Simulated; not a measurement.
# Phonon dispersion of RbBr

RbBr (space group Fm3̄m, No. 225), with a = 6.668 Å. The phonons were computed with LDA by density-functional perturbation theory on 4 × 4 × 4 wavevectors (a plane-wave cutoff of 420 eV and 8 × 8 × 8 k-points), at the computed lattice constants. The density of states beside it is slightly smoothed.

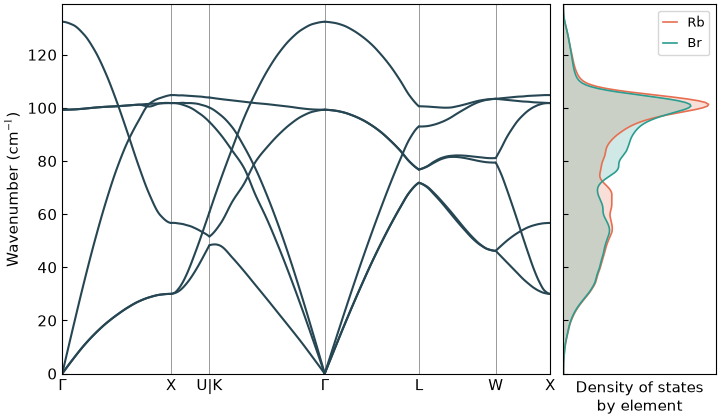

The primitive cell holds two atoms, which makes six branches: three acoustic ones and three optical ones. The top of the dispersion is 132 cm⁻¹, reached at Γ. The density of states peaks near 101 cm⁻¹; half of all modes lie below 82.0 cm⁻¹. Along Γ–X, for example, the two lowest branches coincide: they are the transverse acoustic pair, which reaches 30.0 cm⁻¹ at X. The LO–TO splitting is included. It puts the highest mode at Γ, approached from X, at 132 cm⁻¹; without it all modes there would lie at 99.2 cm⁻¹ or below.

| point | frequencies (cm⁻¹) |
| --- | --- |
| Γ | 0.0 (3×), 99.3 (2×), 132 |
| X | 30.0 (2×), 56.7, 102 (2×), 105 |
| U, K | 48.3, 51.6, 60.7, 94.7, 100, 104 |
| L | 71.8 (2×), 76.8 (2×), 93.0, 101 |
| W | 46.2 (2×), 79.4, 81.1, 103 (2×) |

The run (DFPT phonons, LDA, RbBr, 2 atoms, k-mesh 8×8×8, cutoff 420 eV, q-mesh 4×4×4) took 56 s on 4 threads of AMD EPYC 9R14 (Zen 4), shared host.
